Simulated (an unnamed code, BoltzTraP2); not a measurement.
**Strain and the band edges of SiC (Moissanite 6H)**

What does a small strain do to the gap and valleys of SiC (Moissanite 6H)?

Program: the unnamed code. Level of theory: DFT PBEsol, scalar-relativistic, plane waves, PAW. Results are calculated unless marked as measured.

Experimental background.

For SiC, 6H (bulk crystal, literature), “Charge spill-out and work function of few-layer graphene on SiC(0001)” (2018, arxiv:1806.04908) quotes earlier work: band gap (indirect gap, experimental literature value) 3.03 eV [Literature value cited in passing in the theory part; temperature and measurement method …].

The database entry behind the starting cell differs from later determinations by our own check (an axis about 0.5 % long against later determinations), so it need not match the best structure at ambient conditions.

## (1) The starting structure

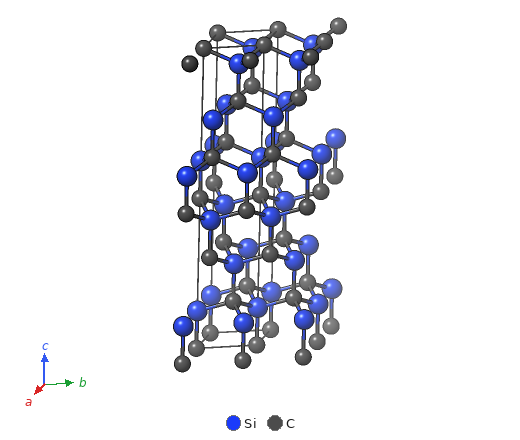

The cell as given, slightly off an axis (silicon blue, carbon dark grey). 2×2×1 cells are drawn. Bonds to atoms that aren't drawn are left out. Some periodic images of atoms are drawn too.

## (2) Run at the given cell

The cell keeps its given size, so that the results do not carry the functional's error in volume. The ions relax in it.

input.yaml

```yaml
crystal:
  lattice:
    - [3.095, 0.0, 0.0]
    - [-1.5475, 2.680349, 0.0]
    - [0.0, 0.0, 15.17]
  atoms:
    - { symbol: Si, position: [0.0, 0.0, 0.125] }
    - { symbol: Si, position: [0.0, 0.0, 0.625] }
    - { symbol: Si, position: [0.333333, 0.666667, 0.2917] }
    - { symbol: Si, position: [0.666667, 0.333333, 0.7917] }
    - { symbol: Si, position: [0.333333, 0.666667, 0.9583] }
    - { symbol: Si, position: [0.666667, 0.333333, 0.4583] }
    - { symbol: C, position: [0.0, 0.0, 0.0] }
    - { symbol: C, position: [0.0, 0.0, 0.5] }
    - { symbol: C, position: [0.333333, 0.666667, 0.1667] }
    - { symbol: C, position: [0.666667, 0.333333, 0.6667] }
    - { symbol: C, position: [0.333333, 0.666667, 0.8333] }
    - { symbol: C, position: [0.666667, 0.333333, 0.3333] }
kpoints:
  mp_grid: { grid: [12, 12, 2] }
hamiltonian:
  xc: pbesol
scf:
  occupations: { method: gaussian, width: 0.02 }
output:
  forces: true
  stress: true
  eigenvalues: true
  populations: true
  write_density: true
  write_potential: true
  elf: true
  volumetric_format: npy
relax:
  adjacent_minimum: "off"
  f_tol: 0.001
  max_steps: 60
```

The run is started by

```console
> dft run input.yaml --threads 4 --pin off --max-ram 16384MiB --backend cpu --events-out ev --progress --plain --runs-dir out
```

Numbers of over 12 decimals in the logs are rounded to 6 here.

What it wrote:

```text
[...]
- { symbol: C, position: [0.666667, 0.333333, 0.333300] }
--- Löwdin populations: 12 sites ---
  site symbol       q [e]
     0     Si      2.9710
     1     Si      2.9710
     2     Si      2.9711
     3     Si      2.9711
     4     Si      2.9580
     5     Si      2.9580
     6      C      4.9644
     7      C      4.9644
     8      C      4.9537
     9      C      4.9537
    10      C      4.9515
    11      C      4.9515
  spilling = 0.009595 (of n_electrons = 48.000000)
[key lines of the parts left out:]
SCF converged after 6 iterations
Free energy (F): -5212.233194 eV
Fermi energy:    10.253543 eV
P = ⅓ Tr σ = -3.1560 GPa (-31.560 kbar)
```

Wall time 18 s (4 threads of Arm Neoverse V2, shared host); peak memory 0.49 GiB.

Step by step:

```csv
step,energy less that of the first step (eV),largest force component (eV/Å)
1,0.0000,0.1432
2,-0.0007,0.0656
3,-0.0009,0.0095
4,-0.0009,0.0021
5,-0.0009,0.0000
```

The run keeps the 12 symmetry operations that it works with, so distortions that break them were not tested.

This step gave:

- free energy: -5212.2332 eV
- pressure: -3.156 GPa
- energy per atom: -434.3528 eV
- volume per atom: 10.49 Å³
- VBM k: 0, 0, 0
- CBM k: 0, -0.5, 0
- gap on the ground-state mesh: 1.927 eV
- direct gap on the ground-state mesh: 3.025 eV

From the first step to the last the energy fell by 0.001 eV, and the largest move was 0.005 Å (C7 and 1 other atom alike).

## (3) Effective masses

Central differences along 13 directions give the curvature at each extremum. Two step lengths are used, which the caption names.

input.yaml

```yaml
crystal:
  lattice:
    - [3.0950002167, 0.0, 0.0]
    - [-1.5475001083, 2.6803488124, 0.0]
    - [0.0, 0.0, 15.17]
  atoms:
    - { symbol: Si, position: [0.0, 0.0, 0.1250583494] }
    - { symbol: Si, position: [0.0, 0.0, 0.6250583494] }
    - { symbol: Si, position: [0.3333333333, 0.6666666667, 0.2918384344] }
    - { symbol: Si, position: [0.6666666667, 0.3333333333, 0.7918384344] }
    - { symbol: Si, position: [0.3333333333, 0.6666666667, 0.9583279452] }
    - { symbol: Si, position: [0.6666666667, 0.3333333333, 0.4583279452] }
    - { symbol: C, position: [0.0, 0.0, -0.0003377884] }
    - { symbol: C, position: [0.0, 0.0, 0.4996622116] }
    - { symbol: C, position: [0.3333333333, 0.6666666667, 0.1668127793] }
    - { symbol: C, position: [0.6666666667, 0.3333333333, 0.6668127793] }
    - { symbol: C, position: [0.3333333333, 0.6666666667, 0.83330028] }
    - { symbol: C, position: [0.6666666667, 0.3333333333, 0.33330028] }
kpoints:
  mp_grid: { grid: [12, 12, 2] }
hamiltonian:
  xc: pbesol
scf:
  occupations: { method: gaussian, width: 0.01 }
  n_extra_bands: 18
output:
  eigenvalues: true
  eigenstates:
    kpoints:
      - [0.0, -0.5, 0.241761712]
      - [0.003940677, -0.501970338, 0.241761712]
      - [0.0, -0.496587274, 0.241761712]
      - [0.0, -0.5, 0.261076756]
      - [0.002786479, -0.498980078, 0.241761712]
      - [0.002786479, -0.503806401, 0.241761712]
      - [0.002786479, -0.50139324, 0.25541951]
      - [0.002786479, -0.50139324, 0.228103913]
      [... 98 more points cut here ...]
checkpoint:
  read: start.run
  write: ck
  compress: false
  write_wavefunctions: false
  write_every: 100000
```

What it wrote:

```text
Warning: checkpoint.read: basis.xc_grid differs: saved 2, current 1 (points along each axis for each point of the dense box; where the key is left out runs that use forces, runs that use the stress, dielectric runs by a finite field, finite-displacement phonons, runs of phonons.displacement_patterns under a GGA or a meta-GGA, phonons by method: dfpt, dielectric runs by the response, runs on support functions, runs on [...]
[...]
--- Band table (eV; the first three rows and the last of 38) ---
  k-point 0: bands = [... 20 lower, 8.9857, 9.2646, 9.2899, 9.2899, 14.2705, 14.4414, 14.8466, 15.3576, ... 14 higher]
  k-point 1: bands = [... 20 lower, 9.1935, 9.1935, 9.1935, 9.1935, 14.3373, 14.3373, 15.0794, 15.0794, ... 14 higher]
  k-point 2: bands = [... 20 lower, 8.8422, 8.8745, 9.1862, 9.2425, 14.5898, 14.7846, 15.0304, 15.4909, ... 14 higher]
  k-point 37: bands = [... 20 lower, 6.6595, 6.6595, 7.0353, 7.0353, 12.8483, 12.8483, 13.5214, 13.5214, ... 14 higher]
[key lines of the parts left out:]
SCF converged after 6 iterations
Free energy (F): -5212.233322 eV
Fermi energy:    10.253579 eV
```

Run time: 15 s. Hardware: 4 threads; peak memory 0.57 GiB.

This step gave:

- free energy: -5212.2333 eV
- gap: 1.919 eV
- least direct gap at the extrema: 3.068 eV

Principal masses from central differences at 0.008 and 0.03 1/Å; none where several bands meet, where no mass tensor could be fitted or where the gap at the point is too small for a parabola. Band extrema:

```csv
band,point,k1,k2,k3,valleys in the zone,degeneracy,E - E_VBM (eV),direct gap there (eV),m1 (m_e),m2 (m_e),m3 (m_e),DOS mass of one valley (m_e),conductivity mass (m_e),non-parabolicity (1/eV)
conduction,"(0,-0.5,0.24)",0,-0.5,0.2418,6,1,1.919,3.068,0.234,0.743,1.47,0.635,0.476,-
valence,Γ,0,0,0,1,2,0,4.981,-,-,-,-,-,-
```

The refined gap is 1.919 eV, 8 meV under the value on the ground-state mesh, which misses an extremum.

## (4) Strained cell: uniform, +0.5 %

Uniform scaling of the cell gives the volume potentials and the stiffness against it.

The cell differs from the one that the last finished run ended in (a 3.095 → 3.110 Å, b 3.095 → 3.110 Å, c 15.170 → 15.246 Å).

input.yaml

```yaml
crystal:
  lattice:
    - [3.1104752178, 0.0, 0.0]
    - [-1.5552376089, 2.6937505564, 0.0]
    - [0.0, 0.0, 15.24585]
  atoms:
    - { symbol: Si, position: [0.0, 0.0, 0.1250583494] }
    - { symbol: Si, position: [0.0, 0.0, 0.6250583494] }
    - { symbol: Si, position: [0.3333333333, 0.6666666667, 0.2918384344] }
    - { symbol: Si, position: [0.6666666667, 0.3333333333, 0.7918384344] }
    - { symbol: Si, position: [0.3333333333, 0.6666666667, 0.9583279452] }
    - { symbol: Si, position: [0.6666666667, 0.3333333333, 0.4583279452] }
    - { symbol: C, position: [0.0, 0.0, -0.0003377884] }
    - { symbol: C, position: [0.0, 0.0, 0.4996622116] }
    - { symbol: C, position: [0.3333333333, 0.6666666667, 0.1668127793] }
    - { symbol: C, position: [0.6666666667, 0.3333333333, 0.6668127793] }
    - { symbol: C, position: [0.3333333333, 0.6666666667, 0.83330028] }
    - { symbol: C, position: [0.6666666667, 0.3333333333, 0.33330028] }
kpoints:
  mp_grid: { grid: [9, 9, 2] }
hamiltonian:
  xc: pbesol
scf:
  occupations: { method: gaussian, width: 0.01 }
  n_extra_bands: 12
output:
  forces: true
  stress: true
  eigenvalues: true
  eigenstates:
    kpoints:
      - [0.5, 0.5, -0.241761712]
      - [0.0, 0.5, -0.241761712]
      - [0.5, 0.0, -0.241761712]
      - [0.0, 0.0, 0.0]
  write_potential: true
  volumetric_format: npy
relax:
  adjacent_minimum: "off"
  f_tol: 0.002
  max_steps: 30
```

What it wrote:

```text
[...]
- { symbol: Si, position: [0.333333, 0.666667, 0.958324] }
    - { symbol: Si, position: [0.666667, 0.333333, 0.458324] }
    - { symbol: C, position: [0, 0, -0.000338864] }
    - { symbol: C, position: [0, 0, 0.499661] }
    - { symbol: C, position: [0.333333, 0.666667, 0.166815] }
    - { symbol: C, position: [0.666667, 0.333333, 0.666815] }
    - { symbol: C, position: [0.333333, 0.666667, 0.833298] }
    - { symbol: C, position: [0.666667, 0.333333, 0.333298] }
[key lines of the parts left out:]
SCF converged after 6 iterations
Free energy (F): -5212.176347 eV
Fermi energy:    10.109703 eV
P = ⅓ Tr σ = -6.1990 GPa (-61.990 kbar)
```

It took 5.4 s on 4 threads; peak memory 0.46 GiB.

Hardly anything moved in the relaxation; the energy changed by under 0.2 meV an atom.

From the run's Fermi level; bands 1 to 24 are filled. Levels at the listed points:

```csv
k1,k2,k3,band 22 (eV),band 23 (eV),band 24 (eV),band 25 (eV),band 26 (eV),band 27 (eV)
0.5,0.5,-0.2418,-2.629,-2.533,-2.149,0.9149,1.05,2.114
0,0.5,-0.2418,-2.629,-2.533,-2.149,0.9149,1.05,2.114
0.5,0,-0.2418,-2.629,-2.533,-2.149,0.9149,1.05,2.114
0,0,0,-1.03,-1.005,-1.005,3.847,4.019,4.417
```

The pressure is -6.20 GPa.

## (5) Strained cell: uniform, -0.5 %

The same strain reversed: the difference of the two runs gives the linear term.

The cell differs from the one that the last finished run ended in (a 3.110 → 3.080 Å, b 3.110 → 3.080 Å, c 15.246 → 15.094 Å).

input.yaml, as its differences from that of step 4:

```diff
@@ -2,5 +2,5 @@
   lattice:
-    - [3.1104752178, 0.0, 0.0]
-    - [-1.5552376089, 2.6937505564, 0.0]
-    - [0.0, 0.0, 15.24585]
+    - [3.0795252156, 0.0, 0.0]
+    - [-1.5397626078, 2.6669470683, 0.0]
+    - [0.0, 0.0, 15.09415]
   atoms:
```

What it wrote:

```text
[...]
Crystal: 12 atoms, lattice volume = 123.967 Å³
Basis set: ecut = 420 eV, 2415 PW (Γ), exchange–correlation on 48×48×216 points (8 copies of the dense FFT grid, shifted against one another)
Bands: 36, of which v1, the nominal top of the filled ones, is band 24 counted from 1 (23 counted from 0)
Symmetry: 12 space group operations
[...]
- { symbol: Si, position: [0.333333, 0.666667, 0.958332] }
    - { symbol: Si, position: [0.666667, 0.333333, 0.458332] }
    - { symbol: C, position: [0, 0, -0.000337155] }
    - { symbol: C, position: [0, 0, 0.499663] }
    - { symbol: C, position: [0.333333, 0.666667, 0.166810] }
    - { symbol: C, position: [0.666667, 0.333333, 0.666810] }
    - { symbol: C, position: [0.333333, 0.666667, 0.833302] }
    - { symbol: C, position: [0.666667, 0.333333, 0.333302] }
[key lines of the parts left out:]
SCF converged after 6 iterations
Free energy (F): -5212.250142 eV
Fermi energy:    10.483676 eV
P = ⅓ Tr σ = 0.0918 GPa (0.918 kbar)
```

Wall time 5.5 s (4 threads); peak memory 0.45 GiB.

Hardly anything moved in the relaxation; the energy changed by under 0.2 meV an atom.

From the run's Fermi level; bands 1 to 24 are filled. Levels at the listed points:

```csv
k1,k2,k3,band 22 (eV),band 23 (eV),band 24 (eV),band 25 (eV),band 26 (eV),band 27 (eV)
0.5,0.5,-0.2418,-2.651,-2.552,-2.158,0.9131,1.059,2.164
0,0.5,-0.2418,-2.651,-2.552,-2.158,0.9131,1.059,2.164
0.5,0,-0.2418,-2.651,-2.552,-2.158,0.9131,1.059,2.164
0,0,0,-1.03,-1.004,-1.004,4.106,4.275,4.687
```

The pressure is 0.09 GPa.

## (6) Strained cell: along x, +0.5 %

A stretch along x gives the potentials and stresses for that axis.

The cell differs from the one that the last finished run ended in (a 3.080 → 3.110 Å, b 3.080 → 3.099 Å, c 15.094 → 15.170 Å).

input.yaml, as its differences from that of step 5:

```diff
@@ -2,5 +2,5 @@
   lattice:
-    - [3.0795252156, 0.0, 0.0]
-    - [-1.5397626078, 2.6669470683, 0.0]
-    - [0.0, 0.0, 15.09415]
+    - [3.1104752178, 0.0, 0.0]
+    - [-1.5552376089, 2.6803488124, 0.0]
+    - [0.0, 0.0, 15.17]
   atoms:
```

What it wrote:

```text
[...]
Crystal: 12 atoms, lattice volume = 126.475 Å³
Basis set: ecut = 420 eV, 2467 PW (Γ), exchange–correlation on 48×48×216 points (8 copies of the dense FFT grid, shifted against one another)
Bands: 36, of which v1, the nominal top of the filled ones, is band 24 counted from 1 (23 counted from 0)
Symmetry: 4 space group operations
[...]
- { symbol: Si, position: [0.332602, 0.665204, 0.958369] }
    - { symbol: Si, position: [0.667398, 0.334796, 0.458369] }
    - { symbol: C, position: [-0.00117874, -0.00235748, -0.000383358] }
    - { symbol: C, position: [0.00117874, 0.00235748, 0.499617] }
    - { symbol: C, position: [0.332951, 0.665901, 0.166776] }
    - { symbol: C, position: [0.667049, 0.334099, 0.666776] }
    - { symbol: C, position: [0.332939, 0.665879, 0.833260] }
    - { symbol: C, position: [0.667061, 0.334121, 0.333260] }
[key lines of the parts left out:]
SCF converged after 6 iterations
Free energy (F): -5212.214341 eV
Fermi energy:    10.227854 eV
P = ⅓ Tr σ = -4.1905 GPa (-41.905 kbar)
```

Run time: 19 s. Hardware: 4 threads; peak memory 0.52 GiB; 76 s of CPU time.

Relaxation path:

```csv
step,energy less that of the first step (eV),largest force component (eV/Å)
1,0.0000,0.0449
2,-0.0003,0.0264
3,-0.0004,0.0051
4,-0.0004,0.0001
```

The run keeps the 4 symmetry operations that it works with, so distortions that break them were not tested.

The relaxed structure:

```
Si C
1.0
     3.11048    0.00000    0.00000
    -1.55524    2.68035    0.00000
     0.00000    0.00000   15.17000
Si C
6 6
Direct
  0.99919 0.99838 0.12510
  0.00081 0.00162 0.62510
  0.33330 0.66659 0.29188
  0.66670 0.33341 0.79188
  0.33260 0.66520 0.95837
  0.66740 0.33480 0.45837
  0.99882 0.99764 0.99962
  0.00118 0.00236 0.49962
  0.33295 0.66590 0.16678
  0.66705 0.33410 0.66678
  0.33294 0.66588 0.83326
  0.66706 0.33412 0.33326
```

From the run's Fermi level; bands 1 to 24 are filled. Levels at the listed points:

```csv
k1,k2,k3,band 22 (eV),band 23 (eV),band 24 (eV),band 25 (eV),band 26 (eV),band 27 (eV)
0.5,0.5,-0.2418,-2.625,-2.516,-2.127,0.9342,1.071,2.15
0,0.5,-0.2418,-2.612,-2.58,-2.188,0.8934,1.013,2.074
0.5,0,-0.2418,-2.625,-2.516,-2.127,0.9342,1.071,2.15
0,0,0,-1.027,-1.009,-0.9869,3.899,4.072,4.478
```

First to last step the energy falls by 0.000 eV; the largest move, 0.006 Å, is that of C8 and 1 other atom alike.

## (7) Strained cell: along x, -0.5 %

The same strain reversed: the difference of the two runs gives the linear term.

The cell differs from the one that the last finished run ended in (a 3.110 → 3.080 Å, b 3.099 → 3.091 Å, γ 120.1 → 119.9°).

input.yaml, as its differences from that of step 6:

```diff
@@ -2,4 +2,4 @@
   lattice:
-    - [3.1104752178, 0.0, 0.0]
-    - [-1.5552376089, 2.6803488124, 0.0]
+    - [3.0795252156, 0.0, 0.0]
+    - [-1.5397626078, 2.6803488124, 0.0]
     - [0.0, 0.0, 15.17]
```

What it wrote:

```text
[...]
Crystal: 12 atoms, lattice volume = 125.216 Å³
Basis set: ecut = 420 eV, 2431 PW (Γ), exchange–correlation on 48×48×216 points (8 copies of the dense FFT grid, shifted against one another)
Bands: 36, of which v1, the nominal top of the filled ones, is band 24 counted from 1 (23 counted from 0)
Symmetry: 4 space group operations
[...]
- { symbol: Si, position: [0.334060, 0.668120, 0.958286] }
    - { symbol: Si, position: [0.665940, 0.331880, 0.458286] }
    - { symbol: C, position: [0.00118659, 0.00237318, -0.000291765] }
    - { symbol: C, position: [-0.00118659, -0.00237318, 0.499708] }
    - { symbol: C, position: [0.333710, 0.667420, 0.166851] }
    - { symbol: C, position: [0.666290, 0.332580, 0.666851] }
    - { symbol: C, position: [0.333734, 0.667468, 0.833341] }
    - { symbol: C, position: [0.666266, 0.332532, 0.333341] }
[key lines of the parts left out:]
SCF converged after 6 iterations
Free energy (F): -5212.240275 eV
Fermi energy:    10.365165 eV
P = ⅓ Tr σ = -2.0911 GPa (-20.911 kbar)
```

Run time: 20 s. Hardware: 4 threads; peak memory 0.52 GiB; 78 s of CPU time.

The steps of the relaxation:

```csv
step,energy less that of the first step (eV),largest force component (eV/Å)
1,0.0000,0.0471
2,-0.0003,0.0278
3,-0.0004,0.0051
4,-0.0004,0.0001
```

The run keeps the 4 symmetry operations that it works with, so distortions that break them were not tested.

The relaxed structure:

```xyz
12
Lattice="3.0795 0.0000 0.0000 -1.5398 2.6803 0.0000 0.0000 0.0000 15.1700" Properties=species:S:1:pos:R:3 pbc="T T T"
Si    0.0000    0.0044    1.8965
Si    0.0000   -0.0044    9.4815
Si    0.0000    1.7871    4.4265
Si    1.5398    0.8932   12.0115
Si    0.0000    1.7908   14.5372
Si    1.5398    0.8896    6.9522
C     0.0000    0.0064   -0.0044
C     0.0000   -0.0064    7.5806
C     0.0000    1.7889    2.5311
C     1.5398    0.8914   10.1161
C     0.0000    1.7890   12.6418
C     1.5398    0.8913    5.0568
```

From the run's Fermi level; bands 1 to 24 are filled. Levels at the listed points:

```csv
k1,k2,k3,band 22 (eV),band 23 (eV),band 24 (eV),band 25 (eV),band 26 (eV),band 27 (eV)
0.5,0.5,-0.2418,-2.658,-2.57,-2.183,0.892,1.037,2.125
0,0.5,-0.2418,-2.67,-2.506,-2.12,0.9314,1.093,2.201
0.5,0,-0.2418,-2.658,-2.57,-2.183,0.892,1.037,2.125
0,0,0,-1.054,-1.026,-0.9833,4.046,4.215,4.619
```

First to last step the energy falls by 0.000 eV; the largest move, 0.006 Å, is that of C7 and 1 other atom alike.

## (8) Strained cell: along z, +0.5 %

A stretch along z gives the potentials and stresses for that axis.

The cell differs from the one that the last finished run ended in (a 3.080 → 3.095 Å, c 15.170 → 15.246 Å; other edges change by under 0.2 %).

input.yaml, as its differences from that of step 7:

```diff
@@ -2,5 +2,5 @@
   lattice:
-    - [3.0795252156, 0.0, 0.0]
-    - [-1.5397626078, 2.6803488124, 0.0]
-    - [0.0, 0.0, 15.17]
+    - [3.0950002167, 0.0, 0.0]
+    - [-1.5475001083, 2.6803488124, 0.0]
+    - [0.0, 0.0, 15.24585]
   atoms:
```

What it wrote:

```text
[...]
Crystal: 12 atoms, lattice volume = 126.475 Å³
Basis set: ecut = 420 eV, 2451 PW (Γ), exchange–correlation on 48×48×216 points (8 copies of the dense FFT grid, shifted against one another)
Bands: 36, of which v1, the nominal top of the filled ones, is band 24 counted from 1 (23 counted from 0)
Symmetry: 12 space group operations
[...]
- { symbol: Si, position: [0.333333, 0.666667, 0.958244] }
    - { symbol: Si, position: [0.666667, 0.333333, 0.458244] }
    - { symbol: C, position: [0, 0, -0.000254206] }
    - { symbol: C, position: [0, 0, 0.499746] }
    - { symbol: C, position: [0.333333, 0.666667, 0.166889] }
    - { symbol: C, position: [0.666667, 0.333333, 0.666889] }
    - { symbol: C, position: [0.333333, 0.666667, 0.833375] }
    - { symbol: C, position: [0.666667, 0.333333, 0.333375] }
[key lines of the parts left out:]
SCF converged after 6 iterations
Free energy (F): -5212.215665 eV
Fermi energy:    10.238334 eV
P = ⅓ Tr σ = -4.1827 GPa (-41.827 kbar)
```

The job ended after 10 s (4 threads; peak memory 0.46 GiB).

(Continued in part 2 of 2.)

[Launcher and loader lines and one remark on files are left out of these logs.]

[Logs are printed without paths, hosts, clocks, repeated set-up lines and the standing remarks that a program may print on its own settings, such as how far it seeks lower states.]

[Hosts, paths, dates, database ids (printed as entryN), source tags and the programs' standing remarks are cut or masked in the printed files.]
